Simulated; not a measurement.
# MoS₂: electron bands

MoS₂ (space group P6̄m2, No. 187), with a = 3.247 Å and c = 17.675 Å. The plot shows bands calculated with the LDA functional (a plane-wave cutoff of 420 eV and 12 × 12 × 2 k-points). Dots are the computed points. Zero is the top of the valence band.

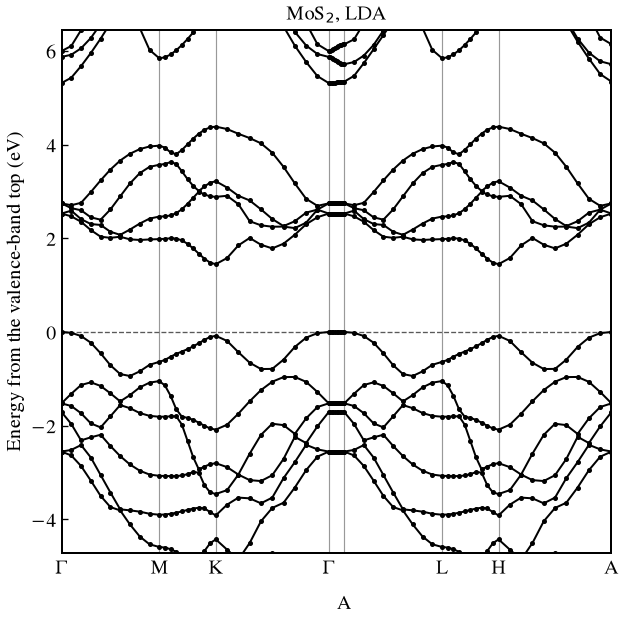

Along this path the valence-band top lies at Γ and A and the conduction-band bottom at K and H. The gap between them is 1.45 eV and indirect; the smallest vertical gap is 1.53 eV, at K and H. LDA as a rule gives too small a gap, so the measured one is probably larger. Spin–orbit coupling isn't included.

| point | highest filled (eV) | lowest empty (eV) | difference (eV) |
| --- | --- | --- | --- |
| Γ | 0.00 | 2.53 | 2.53 |
| M | −0.64 | 1.98 | 2.62 |
| K | −0.08 | 1.45 | 1.53 |
| A | 0.00 | 2.53 | 2.53 |
| L | −0.64 | 1.98 | 2.62 |
| H | −0.08 | 1.45 | 1.53 |

Cost of the run (SCF and bands, LDA, MoS2, 3 atoms, k-mesh 12×12×2, cutoff 420 eV): 14 s of wall time on 4 threads of Arm Neoverse V2, shared host.
